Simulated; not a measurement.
# Atoms in SrSnP

SrSnP in the tetragonal space group P4/nmm, a = 4.391 Å and c = 9.039 Å. The picture shows the structure after relaxing cell and atoms with PBE.

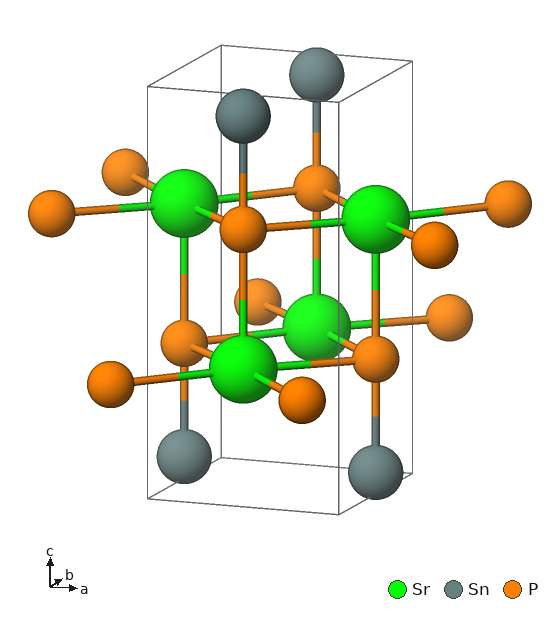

Thin lines mark the conventional cell. Atoms beyond the cell are drawn where they complete the neighbours of those inside.

**How many P atoms surround each Sr, and how are they arranged?** Five P, at the corners of a square pyramid, 3.06–3.11 Å away.

**How many P atoms surround each Sn, and how far away?** One P, 2.48 Å away.

Cost of the run (cell relaxation, PBE, SrSnP, 6 atoms, k-mesh 12×12×6, cutoff 420 eV): 55 s of wall time on 4 threads of Arm Neoverse V2, shared host.
